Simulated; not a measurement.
# Charge state −1 of H_F in LiF (Fm-3m), part 2 of 3

Aim: the structure, spin and electronic states of H_F in LiF (Fm-3m) with charge −1. The model is a cell of 54 host atoms with 1 F taken out and 1 H put in.

Plane-wave PAW DFT, PBEsol and HSE06; relaxation and single points of a defect supercell at fixed charge in a uniform background.

So far: The starting structure; Geometry, PBEsol.

## (3) Relaxing the atoms, HSE06

Level of this step: plane-wave PAW DFT, HSE06; relaxation of all atoms of a supercell at fixed charge in a uniform background; PAW set soft_1.

A change of functional changes the forces, most of all where a carrier localises, so the structure is relaxed again under HSE06.

The sampling is now the zone centre alone.

The input, qm1_M1.hrelax/input.yaml:

```yaml
crystal:
  checkpoint: "../qm1_M1.relax.run"
  host: checkpoint
total_charge: -1
basis:
  ecutwfc: 420
  xc_grid: 2
hamiltonian:
  xc: hse06
  pseudopotentials: { kind: paw, paw: { folder: soft_1 } }
kpoints:
  mp_grid: { grid: [1, 1, 1] }
magnetization:
  spin_polarized: true
  initial_magnetization: 1
  spin_locking: { lock_magnetization: hard }
scf:
  occupations: { method: fixed }
  max_iter: 80
output:
  forces: true
  charged_corrections:
    epsilon: 2.09
    static_epsilon: 9.46
    defect_position: [0.5, 0.5, 0.5]
relax:
  f_tol: 0.03
  max_steps: 40
  escape_saddle: false
checkpoint:
  read: "../qm1_M1.relax.run"
  write: "../qm1_M1.hrelax.run"
  compress: false
  write_wavefunctions: true
  write_every: 100000
```

Command:

```
$ dft run input.yaml --threads 4 --pin off --max-ram 14131MiB --backend cpu --events-out ev --progress --plain --runs-dir out
```

Numbers of over 12 decimals in the logs are rounded to 6 here.

What it wrote:

```text
[...]
Warning: checkpoint.read: hamiltonian.xc differs: saved pbesol, current hse06; the SCF iterates under this deck's functional from the saved state
crystal.checkpoint: the structure is that of <dir>, a `relax` run, at its step 4: its result, under pbesol at a charge of -1 e; 54 atoms read, 0 with a starting moment; this deck's functional is hse06; crystal.structure_sha256 for this input is
exact exchange: scf.exx.singularity resolves to wigner_seitz, which cuts the screened interaction at the faces of the exchange supercell's Wigner-Seitz cell, so that each pair interacts once, at the shortest of its separations (the periodic images that this [...]
[...]
davidson cushion auto → on  (no smearing: the cushion is to keep the highest requested band from converging to the state above it; pin scf.eigensolver.cushion to override)
Crystal: 54 atoms, lattice volume = 434.138 Å³
Basis set: ecut = 420 eV, 8441 PW (Γ), exchange–correlation on 120×120×120 points (8 copies of the dense FFT grid, shifted against one another)
Bands: 187, of which v1, the nominal top of the filled ones, is band 133 counted from 1 (132 counted from 0)
Symmetry: 1 space group operations
[...]
k-points: 1
[...]
Starting moments: Σ|m| = 1 μB on 54 of 54 sites; this step starts from the density that it was given
[...]
iter 1 solved again at ethr=2.21e-4 eV; its pass at ethr=1.00e-1 eV (dr2=5.86e-1 eV) is discarded
[...]
SCF iter   8: F=-26630.995222 eV  HF=-26630.995222 eV  |F-HF|=5.06e-9  |Δ(HF+E_count)|=   3.63e-7  Δρ=2.06e-6 (↑1.47e-6 ↓2.06e-6)  dr2=5.78e-9  dr2_m=1.14e-8  M=1.000 μB ∫|m|=1.025 μB  ethr=2.92e-11  ⟨swp⟩=5.0  Hψ=1273  notcnv=0
SCF 1 converged in 8 iterations: F = -26630.995222 eV  dr2 = 5.78e-9
[...]
Exchange kernel: α = 0.2500, screened, ω = 0.2079 Å⁻¹, Wigner–Seitz truncation, v(0) = 756.1773 eV·Å³, q-mesh 1×1×1, nearest image of the exchange supercell L = 8.50 Å, pair-density grid 36×36×36, without the augmentation charges, whose exchange is taken in [...]
Frozen-core exchange: fock
[...]
SCF iter   7: F=-26629.523698 eV  HF=-26629.523698 eV  |F-HF|=1.29e-7  |Δ(HF+E_count)|=   8.97e-6  Δρ=5.96e-6 (↑5.96e-6 ↓4.49e-6)  dr2=3.90e-7  dr2_m=3.78e-9  M=1.000 μB ∫|m|=1.028 μB  ethr=1.78e-8  ⟨swp⟩=4.5  Hψ=1052  notcnv=0
SCF 2 stopped early in 7 iterations: F = -26629.523698 eV  dr2 = 3.90e-7
  Residual-converged pass: ⟨swp⟩=3.0  Hψ=821  notcnv=0  max |occ|·‖R‖ = 6.3e-6 eV (tolerance 6.7e-6 eV)  dr2=3.73e-7  dr2_m=3.71e-9  dr2_onsite=2.27e-8  max |Δocc| = 0.0e0
hybrid outer 1: dexx = +6.106e-2 eV, tail = 1.10e-4 eV
SCF iter   1: F=—  HF=-26629.525357 eV  |F-HF|=—  |Δ(HF+E_count)|=         —  Δρ=1.96e-5 (↑1.96e-5 ↓1.92e-5)  dr2=2.68e-6  dr2_m=1.20e-9  M=1.000 μB ∫|m|=1.028 μB  β_m=0.30  ethr=2.08e-7  ⟨swp⟩=3.0  Hψ=984  notcnv=0
[...]
SCF iter   4: F=-26629.525357 eV  HF=-26629.525357 eV  |F-HF|=2.49e-8  |Δ(HF+E_count)|=   6.48e-8  Δρ=2.34e-6 (↑2.34e-6 ↓2.22e-6)  dr2=4.28e-8  dr2_m=3.59e-11  M=1.000 μB ∫|m|=1.028 μB  ethr=9.30e-11  ⟨swp⟩=4.0  Hψ=1114  notcnv=0
SCF 3 converged in 4 iterations: F = -26629.525357 eV  dr2 = 4.28e-8
[...]
hybrid outer 2: dexx = +9.372e-7 eV, tail = 1.16e-7 eV, Δε = 7.47e-4 eV (about 2.62e-5 eV left of the loop's levels), ΔF = 1.37e-3 eV/Å (tail 2.16e-4)
WARN: the filled states extend beyond the cell (their overlap across the Brillouin zone is 0.091, against 0 in a metal and nearly 1 for localised states). With one k-point a hybrid's gap, moments and forces can then be wrong. [...]
this state was not tested for a lower state beside it, because the functional holds exact exchange (a hybrid, or Hartree-Fock), whose exchange loop this test does not read (fock_operator); [...]
relax step   1: F+E_penalty+E_count = -26629.52535739 eV  Δ(F+E_penalty+E_count) = +0.000e0 eV  max|allowed force component| = 6.392e-2 eV/Å  Δτ_max = 0.0000 Å  (19 SCF iters, accepted)
[...]
relax step   2: F+E_penalty+E_count = -26629.52950285 eV  Δ(F+E_penalty+E_count) = -4.145e-3 eV  max|allowed force component| = 4.228e-2 eV/Å  Δτ_max = 0.0041 Å  (9 SCF iters, accepted)
[...]
relax step   3: F+E_penalty+E_count = -26629.53211482 eV  Δ(F+E_penalty+E_count) = -2.612e-3 eV  max|allowed force component| = 4.010e-3 eV/Å  Δτ_max = 0.0066 Å  (9 SCF iters, accepted)
hybrid SCF converged: 2 outer / 9 inner (+0 warm-up), last move |dexx| = 1.59e-6 eV, tail = 4.41e-8 eV
Magnetization: 1.0000 μB (133.0000 up, 132.0000 down)
Absolute magnetization: 1.0327 μB (∫|ρ↑−ρ↓|, with the PAW one-centre terms)
[...]
Per-site moments (μB) at R_I (Å): [(0.00994322, 0.830297), (0.00382043, 0.825512), (0.00690414, 0.825565), [... 51 left out ...]
Free energy (F): -26629.532115 eV
[...]
Internal energy: -26629.532115 eV  (E = F + TS)
E sigma→0 (E₀):  -26629.532115 eV
Fermi energy:    10.373367 (↑ 10.373367, ↓ 1.800503) eV
[...]
--- Forces (eV/Å), atoms counted from 1 ---
  atom   1  Li    -0.00008242     0.00014483    -0.00003035
  atom   2  F     -0.00006850    -0.00046022     0.00039367
  [... 7 atoms left out ...]
  atom  10  F     -0.00027145    -0.00087376    -0.00074735
  [... 11 atoms left out ...]
  atom  22  F     -0.00092665     0.00006158    -0.00111144
  [... 3 atoms left out ...]
  atom  26  F     -0.00078097    -0.00104821    -0.00006669
  [... 1 atom left out ...]
  atom  28  H      0.00079840    -0.00021245    -0.00013110
  atom  29  Li    -0.00020565     0.00006610    -0.00125390
  [... 3 atoms left out ...]
  atom  33  Li    -0.00012982    -0.00137036    -0.00023639
  [... 1 atom left out ...]
  atom  35  Li     0.00162862     0.00007839     0.00008556
  [... 9 atoms left out ...]
  atom  45  Li    -0.00119362     0.00012477    -0.00016227
  [... 1 atom left out ...]
  atom  47  Li    -0.00026108     0.00128044     0.00004303
  [... 3 atoms left out ...]
  atom  51  Li    -0.00006701     0.00029149     0.00118743
  [... 3 atoms left out ...]
  max |Σ_I F_I| component: 7.28e-5 eV/Å
--- Charged-cell corrections in eV (Makov–Payne, q = -1.000 e, ε = 9.460) ---
[...]
E_corr1          = +0.290309  (monopole, q²α_M/2εL)
[...]
--- Band table (eV) ---
[...]
guard bands above this table: 17 of the run's 187 bands. The solve was not asked for them (output.publish_guard_bands: true or output.eigenvalues: true publishes all)
--- Relaxed structure (3 steps of the walk, 3 accepted, 0 SCFs on fresh bases) ---
  F+E_penalty+E_count = -26629.53211482 eV   max|allowed force component| = 4.010e-3 eV/Å
  atoms:
    - { symbol: Li, position: [0.000112, 0.000182, 0.000398] }
    - { symbol: F, position: [0.167013, 0.167058, 0.167306] }
    [... 7 atoms left out ...]
    - { symbol: F, position: [0.168160, 0.500191, 0.500415] }
    [... 11 atoms left out ...]
    - { symbol: F, position: [0.500124, 0.168234, 0.500399] }
    [... 3 atoms left out ...]
    - { symbol: F, position: [0.500134, 0.500185, 0.168438] }
    [... 1 atom left out ...]
    - { symbol: H, position: [0.500145, 0.500163, 0.500377] }
    - { symbol: Li, position: [0.332961, 0.333031, 0.667570] }
    [... 3 atoms left out ...]
    - { symbol: Li, position: [0.332971, 0.667357, 0.333228] }
    [... 1 atom left out ...]
    - { symbol: Li, position: [0.332953, 0.667324, 0.667543] }
    [... 9 atoms left out ...]
    - { symbol: Li, position: [0.667295, 0.333037, 0.333227] }
    [... 1 atom left out ...]
    - { symbol: Li, position: [0.667270, 0.333008, 0.667561] }
    [... 3 atoms left out ...]
    - { symbol: Li, position: [0.667274, 0.667343, 0.333211] }
    [... 3 atoms left out ...]
```

Elapsed: 2.5 min, on 4 threads of Arm Neoverse V1, shared host; peak memory 1.2 GiB; 9.4 min of CPU time.

Step by step:

```csv
step,energy less that of the first step (eV),largest force component (eV/Å)
1,0.0000,0.0639
2,-0.0041,0.0423
3,-0.0068,0.0040
```

The largest force component ends at 0.0040 eV/Å, within the tolerance of 0.03 eV/Å. The energy fell by 0.01 eV.

Neighbours of H28 at the end:

| atom | distance (Å) |
| --- | --- |
| Li45 | 2.009 |
| Li47 | 2.009 |
| Li51 | 2.009 |
| Li29 | 2.009 |
| Li33 | 2.009 |
| Li35 | 2.009 |
| F40 | 2.821 |
| F44 | 2.821 |
| F22 | 2.821 |
| F26 | 2.821 |
| F46 | 2.821 |
| F24 | 2.821 |
| F32 | 2.821 |
| F10 | 2.821 |
| F34 | 2.821 |
| F30 | 2.821 |

## (4) Levels and charges at this geometry

This run also reports how far each state near the gap is spread, and the spin density at the nuclei.

The input, qm1_M1.hyb/input.yaml:

```yaml
crystal:
  checkpoint: "../qm1_M1.hrelax.run"
  host: checkpoint
total_charge: -1
basis:
  ecutwfc: 420
  xc_grid: 2
hamiltonian:
  xc: hse06
  pseudopotentials: { kind: paw, paw: { folder: soft_1 } }
kpoints:
  mp_grid: { grid: [1, 1, 1] }
magnetization:
  spin_polarized: true
  initial_magnetization: 1
  spin_locking: { lock_magnetization: hard }
scf:
  occupations: { method: fixed }
  max_iter: 80
output:
  forces: true
  charged_corrections:
    epsilon: 2.09
    static_epsilon: 9.46
    defect_position: [0.5, 0.5, 0.5]
  eigenvalues: true
  eigenstates: { localisation: true }
  populations: true
  efg: {}
  write_density: true
  write_potential: true
  volumetric_format: npy
checkpoint:
  read: "../qm1_M1.hrelax.run"
  write: "../qm1_M1.hyb.run"
  compress: false
  write_wavefunctions: false
  write_every: 100000
```

What it wrote:

```text
[...]
Crystal: 54 atoms, lattice volume = 434.138 Å³
Basis set: ecut = 420 eV, 8441 PW (Γ), exchange–correlation on 120×120×120 points (8 copies of the dense FFT grid, shifted against one another)
Bands: 187, of which v1, the nominal top of the filled ones, is band 133 counted from 1 (132 counted from 0)
Symmetry: 1 space group operations
[...]
k-points: 1
[...]
Stability of the state it starts from, as read at its close in the collinear treatment: not read, because the functional holds exact exchange (a hybrid, or Hartree-Fock), whose exchange loop this test does not read (fock_operator); its run was given moments
[...]
Frozen-core exchange: fock
[...]
E_corr1          = +1.314032  (monopole, q²α_M/2εL)
  F Makov-Payne    = n/a  (the rows are of the electrons' constant alone; dft place-levels tells what screens the charge)
[...]
--- Band table (eV) ---
[...]
--- Löwdin populations: 54 sites ---
  site symbol       q [e]    m [muB]
     0     Li      2.2644     0.0555
     1      F      7.7514     0.0095
  [... 7 atoms left out ...]
     9      F      7.7505     0.0071
  [... 11 atoms left out ...]
    21      F      7.7505     0.0071
  [... 3 atoms left out ...]
    25      F      7.7505     0.0071
  [... 1 atom left out ...]
    27      H      1.6067     0.0203
    28     Li      2.2450     0.0105
  [... 3 atoms left out ...]
    32     Li      2.2450     0.0105
  [... 1 atom left out ...]
    34     Li      2.2450     0.0105
  [... 9 atoms left out ...]
    44     Li      2.2450     0.0105
  [... 1 atom left out ...]
    46     Li      2.2450     0.0105
  [... 3 atoms left out ...]
    50     Li      2.2450     0.0105
  [... 3 atoms left out ...]
  spilling = 0.005078 (of n_electrons = 265.000000)
[key lines of the parts left out:]
Magnetization: 1.0000 μB (133.0000 up, 132.0000 down)
Free energy (F): -26629.532115 eV
Fermi energy:    10.373359 (↑ 10.373359, ↓ 1.800546) eV
```

The job ended after 56 s (4 threads; peak memory 1.1 GiB).

From eigenstates.tsv, first k-point; energies on the run's zero. The participation number counts the atoms that a state is spread over, of 54; bands count from 0.

```
spin  band  energy (eV)  occupation  participation  largest share on  share
down   126       -0.958        1.00           13.9                F8   0.13
down   127       -0.958        1.00           13.6                F4   0.14
down   128       -0.794        1.00           22.9                F6   0.06
down   129       -0.794        1.00           23.0               F14   0.06
down   130       -0.794        1.00           22.9                F6   0.06
down   131        1.800        1.00            2.1               H28   0.68
down   132       10.922        0.00           51.2               Li1   0.03
down   133       11.977        0.00           26.9               H28   0.11
down   134       11.978        0.00           26.8               H28   0.11
down   135       11.978        0.00           26.7               H28   0.11
down   136       12.350        0.00           39.8               F16   0.04
  up   127       -0.967        1.00           13.6                F4   0.14
  up   128       -0.802        1.00           23.0                F6   0.06
  up   129       -0.802        1.00           23.1               F14   0.06
  up   130       -0.802        1.00           23.0                F6   0.06
  up   131        1.773        1.00            2.1               H28   0.68
  up   132       10.373        1.00           50.5               Li1   0.03
  up   133       11.861        0.00           32.0               H28   0.09
  up   134       11.862        0.00           31.8               H28   0.09
  up   135       11.862        0.00           31.6               H28   0.09
  up   136       12.166        0.00           34.1                F8   0.04
  up   137       12.195        0.00           37.7               F16   0.05
```

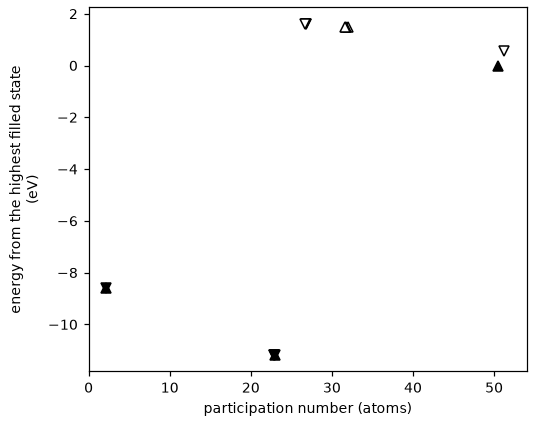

States next to the filling edge at the first k-point: energy against spread. Filled marks are occupied, open marks empty; triangles up and down are the spins.

Under HSE06 at the zone centre alone, the highest filled state is spin up, spread over 51 of 54 atoms, and the lowest empty one, 0.55 eV above it, is spin down, spread over 51 of 54 atoms.

Löwdin populations of the atoms near the centre, and their excess over far atoms of the same element, which can also hold differences between inequivalent host sites (the log counts sites from 0):

| atom | distance from the centre (Å) | electrons | excess |
| --- | --- | --- | --- |
| H28 | 0.00 | 1.607 | - |
| Li45 | 2.01 | 2.245 | 0.000 |
| Li33 | 2.01 | 2.245 | 0.000 |
| Li29 | 2.01 | 2.245 | 0.000 |
| Li51 | 2.01 | 2.245 | 0.000 |
| Li47 | 2.01 | 2.245 | 0.000 |
| Li35 | 2.01 | 2.245 | 0.000 |
| F26 | 2.82 | 7.751 | -0.001 |

The largest moments in the atoms' spheres: Li1 0.01, Li11 0.01, Li23 0.01, Li39 0.01, Li5 0.01, Li31 0.01 μB.

Isotropic hyperfine couplings from the contact spin densities (Fermi contact term with core polarisation, no dipolar part), the largest:

```
atom  isotope  distance from the centre (Å)  contact spin density (e/Å³)  A (MHz)
  F6      19F                          4.00                         1.42    883.7
 F18      19F                          4.00                         1.42    883.6
 F42      19F                          4.00                         1.42    883.6
 F14      19F                          3.99                         1.42    883.4
 F38      19F                          3.99                         1.42    883.4
 F50      19F                          4.00                         1.42    883.1
  F4      19F                          4.90                         1.08    671.8
 F52      19F                          4.90                         1.08    671.8
 F36      19F                          4.90                         1.08    671.8
 F48      19F                          4.90                         1.08    671.7
```

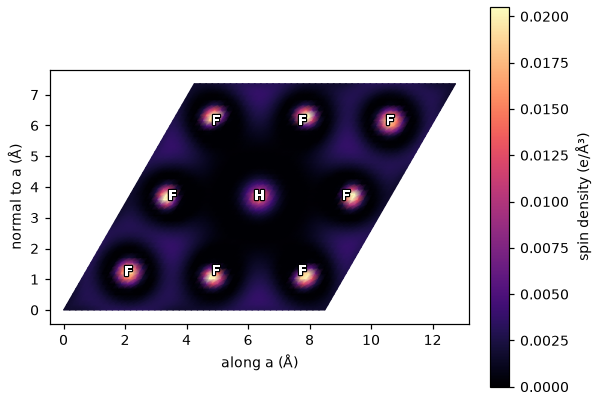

Spin density in the ac plane at fractional y = 0.500, through the centre, with atoms of F and H within 0.45 Å of it.

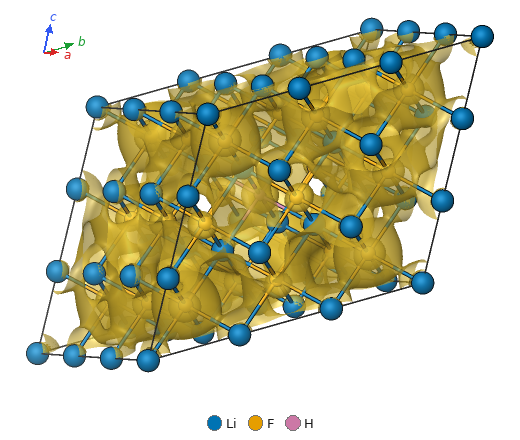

Surface of spin density = 0.0026 e/Å³, which holds about 70 % of the integral of its size. Bonds to atoms that aren't drawn are left out.

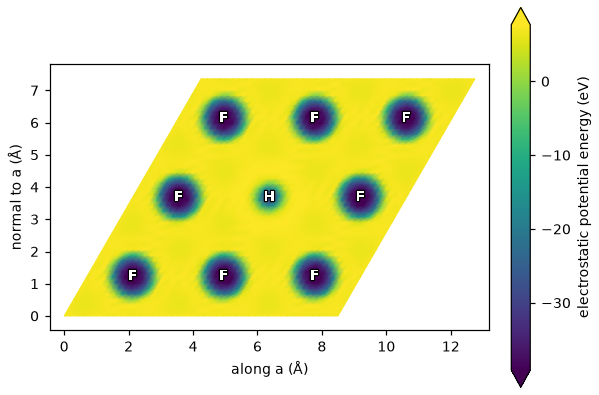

Electrostatic potential energy in the ac plane at fractional y = 0.500, through the centre, with atoms of F and H within 0.45 Å of it. With pseudopotentials it is smooth inside the atoms' cores, unlike the true potential.

(Continued in part 3 of 3.)

[Logs are printed without paths, hosts, clocks, repeated set-up lines and the standing remarks that a program may print on its own settings, such as how far it seeks lower states.]

[Hosts, paths, dates, database ids (printed as entryN), source tags and the programs' standing remarks are cut or masked in the printed files.]

[A defect's name tells the site on which it was built; relaxed atoms can leave that site.]

[For some hosts the program warned that the k-mesh of the response run may be too coarse for force constants and the static dielectric constant; such warnings are not shown here.]
